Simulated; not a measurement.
# WB (quartet): one geometry, many settings

What do other methods and options give for WB (quartet) at this geometry, and how long do they take?

The runs use an electronic-structure code, Gaussian basis; the settings change from run to run.

17 further runs of the same task are left out: 5 for a known fault of the program, 4 that didn't finish, 8 set aside as unsound or not needed. Runs told in other sessions of the task aren't counted.

### Step 1. What is computed

The geometry is a PBE0/def2-TZVP stationary point (not a proven minimum) of the parent state, kept for this charge and spin. No spin-orbit coupling is included. Elements past krypton take def2 core potentials.

2 atoms, charge 0, spin multiplicity 4.

Atoms are counted from 1 here; the program's logs count them from 0.

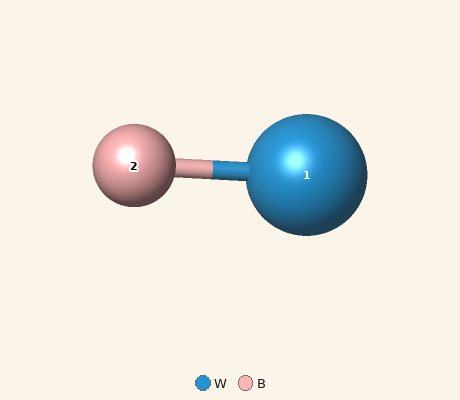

The structure; tungsten blue, boron pink; atoms are numbered from 1 in the order of the file.

### Step 2. CCSD on ROHF/def2-SVP

Contents of in.yaml:

```yaml
crystal:
  periodic: [false, false, false]
  atoms:
    - {symbol: W, position_ang: [0.000000, 0.000000, 0.000000]}
    - {symbol: B, position_ang: [0.000000, 0.000000, 1.851934]}
basis:
  gaussian: {orbitals: def2-SVP, point_charges: [{charge: 0.50, position_ang: [3.656, 0.632, 0.691]}]}
magnetization: {spin_polarized: false, initial_magnetization: 3}
correlation: {method: ccsd, electrons: outside_noble_gas}
```

The run is started by

```console
$ dft run in.yaml --threads 1 --pin off --events-out ev --progress --plain --max-ram 2393MiB
```

Log, cut to the lines that bear on the results:

```text
Functional definition: HF
  name "HF"
  cite "Fock, Z. Phys. 61, 126 (1930) doi:10.1007/BF01340294"
  parent pbe
[...]
463 factors; integrals over basis functions are off by at most 7.9e-4 eV
[...]
mean field -2470.96305207 eV, -90.8062172846 hartree, gradient 2.1e-9 eV, S^2 3.750000; 25 other end points of the search recorded, 0 dependent functions left out
[...]
determinant -2470.96305207 eV, -90.8062172846 hartree, with singles and doubles -2477.01867027 eV, -91.0287571489 hartree
determinant -2470.95997590 eV, -90.8061042375 hartree, with singles and doubles -2477.01452127 eV, -91.0286046758 hartree
determinant -2470.64448897 eV, -90.7945103066 hartree, with singles and doubles -2476.53075174 eV, -91.0108264737 hartree
determinant -2470.62634776 eV, -90.7938436297 hartree, with singles and doubles -2476.52036494 eV, -91.0104447657 hartree
determinant -2470.59036702 eV, -90.7925213615 hartree, with singles and doubles -2476.52524569 eV, -91.0106241300 hartree
determinant -2470.58696369 eV, -90.7923962916 hartree, with singles and doubles -2476.52833929 eV, -91.0107378176 hartree
determinant -2470.18779184 eV, -90.7777269967 hartree, with singles and doubles -2476.58284802 eV, -91.0127409767 hartree
determinant -2469.75349600 eV, -90.7617669189 hartree, with singles and doubles -2475.96206106 eV, -90.9899274766 hartree
[...]
determinant -2469.02157633 eV, -90.7348693674 hartree, with singles and doubles -2474.88695499 eV, -90.9504180574 hartree
determinant -2470.96305207 eV, -90.8062172846 hartree, with singles and doubles -2477.02215071 eV, -91.0288850527 hartree
determinant -2470.95997590 eV, -90.8061042375 hartree, with singles and doubles -2477.01938242 eV, -91.0287833198 hartree
determinant -2470.64448897 eV, -90.7945103066 hartree, with singles and doubles -2476.54107204 eV, -91.0112057378 hartree
determinant -2470.62634776 eV, -90.7938436297 hartree, with singles and doubles -2476.52549789 eV, -91.0106333981 hartree
determinant -2470.59036702 eV, -90.7925213615 hartree, with singles and doubles -2476.49770778 eV, -91.0096121304 hartree
determinant -2470.58696369 eV, -90.7923962916 hartree, with singles and doubles -2476.49164356 eV, -91.0093892744 hartree
determinant -2470.18779184 eV, -90.7777269967 hartree, with singles and doubles -2476.56681868 eV, -91.0121519092 hartree
determinant -2469.60933340 eV, -90.7564690413 hartree, with singles and doubles -2476.93833020 eV, -91.0258047059 hartree
unrestricted determinant -2472.21021977 eV, -90.8520498524 hartree, S^2 5.2367
5 core orbitals not correlated: weight in the atoms' cores, before any rotation towards them, 0.997 or more for the frozen orbitals, at most 0.001 for the correlated occupied ones
reference -2470.96305207 eV, -90.8062172846 hartree; 6, 3 occupied and 35, 38 virtual orbitals, 463 factors
second order -6.00483912 eV of doubles, -0.08953693 eV of singles
cycle   1  -6.05910041 eV  change   -1.8e-6 eV  update   7.4e-6
Total energy: -2477.02215247 eV, -91.0288851175 hartree
```

Wall time 16 s (1 thread of AMD EPYC 9B14, shared host).

From the report: correlation -6.0591 eV; T1 0.049; largest double amplitude 0.07.

### Step 3. CCSD(T) on UHF/def2-SVP

Contents of in.yaml:

```yaml
crystal:
  periodic: [false, false, false]
  atoms:
    - {symbol: W, position_ang: [0.000000, 0.000000, 0.000000]}
    - {symbol: B, position_ang: [0.000000, 0.000000, 1.851934]}
basis:
  gaussian: {orbitals: def2-SVP}
magnetization: {spin_polarized: true, initial_magnetization: 3}
correlation: {method: ccsd_t, electrons: valence}
```

Same command.

Log, cut to the lines that bear on the results:

```text
Functional definition: HF
  name "HF"
  cite "Fock, Z. Phys. 61, 126 (1930) doi:10.1007/BF01340294"
  parent pbe
[...]
463 factors; integrals over basis functions are off by at most 7.9e-4 eV
[...]
mean field -2472.02040906 eV, -90.8450744375 hartree, gradient 2.7e-6 eV, S^2 5.261407; 30 other end points of the search recorded, 0 dependent functions left out
determinant -2472.02040906 eV, -90.8450744375 hartree, with singles and doubles -2480.07903794 eV, -91.1412235865 hartree
determinant -2471.66242539 eV, -90.8319187802 hartree, with singles and doubles -2479.62025550 eV, -91.1243636427 hartree
determinant -2471.53348052 eV, -90.8271801437 hartree, with singles and doubles -2480.25213859 eV, -91.1475849177 hartree
determinant -2471.24489696 eV, -90.8165748932 hartree, with singles and doubles -2479.54218444 eV, -91.1214945840 hartree
[...]
determinant -2472.02040906 eV, -90.8450744375 hartree, with singles and doubles -2480.09929650 eV, -91.1419680748 hartree
determinant -2471.53348052 eV, -90.8271801437 hartree, with singles and doubles -2480.27462072 eV, -91.1484111211 hartree
determinant -2471.06617104 eV, -90.8100068370 hartree, with singles and doubles -2479.88458038 eV, -91.1340774028 hartree
determinant -2470.97547379 eV, -90.8066737745 hartree, with singles and doubles -2479.80393301 eV, -91.1311136666 hartree
1 core orbitals not correlated: weight in the atoms' cores, before any rotation towards them, 1.000 or more for the frozen orbitals, at most 0.000 for the correlated occupied ones
reference -2471.53348052 eV, -90.8271801437 hartree; 10, 7 occupied and 35, 38 virtual orbitals, 463 factors
second order -7.95568818 eV of doubles, -0.00000000 eV of singles
cycle   1  -8.74114386 eV  change   -3.7e-6 eV  update   4.2e-6
perturbative correction -0.46205535 eV, -0.0169802208 hartree
Total energy: -2480.73667973 eV, -91.1653914764 hartree
```

Wall time 22 s (1 thread of AMD EPYC 9B14, shared host).

From the report: ⟨S²⟩ of the determinant 4.543 (pure quartet: 3.75); correlation -9.2032 eV; T1 0.075; largest double amplitude 0.08. The determinant of CCSD(T) (⟨S²⟩ 4.54) is far from a pure spin state, so its energy mixes those of several spin states; high orders of coupled cluster remove much of that, low ones don't.

### Step 4. CCSDT on ROHF/def2-SVP

Contents of in.yaml:

```yaml
crystal:
  periodic: [false, false, false]
  atoms:
    - {symbol: W, position_ang: [0.000000, 0.000000, 0.000000]}
    - {symbol: B, position_ang: [0.000000, 0.000000, 1.851934]}
basis:
  gaussian: {orbitals: def2-SVP}
magnetization: {spin_polarized: false, initial_magnetization: 3}
correlation: {method: ccsdt, electrons: outside_noble_gas}
scf: {lower_state_search: full}
```

Launched as before.

Log, cut to the lines that bear on the results:

```text
Functional definition: HF
  name "HF"
  cite "Fock, Z. Phys. 61, 126 (1930) doi:10.1007/BF01340294"
  parent pbe
[...]
834 factors; integrals over basis functions are off by at most 1.4e-7 eV
[...]
mean field -2470.82081402 eV, -90.8009901327 hartree, gradient 2.4e-6 eV, S^2 3.750000; 41 other end points of the search recorded, 0 dependent functions left out
[...]
determinant -2470.82081402 eV, -90.8009901327 hartree, with singles and doubles -2476.91616103 eV, -91.0249900038 hartree
determinant -2470.43581348 eV, -90.7868416238 hartree, with singles and doubles -2476.35047075 eV, -91.0042012695 hartree
determinant -2470.42730117 eV, -90.7865288023 hartree, with singles and doubles -2476.33946138 eV, -91.0037966825 hartree
determinant -2469.91501943 eV, -90.7677027957 hartree, with singles and doubles -2476.33630677 eV, -91.0036807526 hartree
[...]
determinant -2467.47445699 eV, -90.6780137801 hartree, with singles and doubles -2472.81168382 eV, -90.8741532484 hartree
determinant -2470.82081402 eV, -90.8009901327 hartree, with singles and doubles -2476.91892275 eV, -91.0250914949 hartree
determinant -2469.35747025 eV, -90.7472132411 hartree, with singles and doubles -2476.75182863 eV, -91.0189508993 hartree
unrestricted determinant -2472.02042814 eV, -90.8450751384 hartree, S^2 5.2614
5 core orbitals not correlated: weight in the atoms' cores, before any rotation towards them, 0.997 or more for the frozen orbitals, at most 0.001 for the correlated occupied ones
reference -2470.82081402 eV, -90.8009901327 hartree; 6, 3 occupied and 35, 38 virtual orbitals, 834 factors
second order -6.06121516 eV of doubles, -0.09067600 eV of singles
cycle   1  -5.59186639 eV  change    5.6e-1 eV  update   1.6e-1
[...]
cycle  28  -6.52753389 eV  change   -1.2e-7 eV  update   4.6e-7
Total energy: -2477.34834791 eV, -91.0408725785 hartree
```

Wall time 30 s (1 thread of AMD EPYC 9B14, shared host).

From the report: correlation -6.5275 eV; T1 0.046; largest double amplitude 0.08.

### Step 5. All runs side by side

```
                                        level         correlated  functions  energy (eV)  time
CCSD on ROHF/def2-SVP (beside a point charge)  outside noble gas         46   -2477.0222  16 s
                      CCSD(T) on UHF/def2-SVP            valence         46   -2480.7367  22 s
                       CCSDT on ROHF/def2-SVP  outside noble gas         46   -2477.3483  30 s
```

### Step 6. Outcome

| quantity | value |
| --- | --- |
| runs | 3 |
| quickest | CCSD on ROHF/def2-SVP (beside a point charge), 16 s |
| slowest | CCSDT on ROHF/def2-SVP, 30 s |

In words: Total energies in different bases, with other cores or another treatment of relativity can't be set against each other. The times lie within a factor of two.
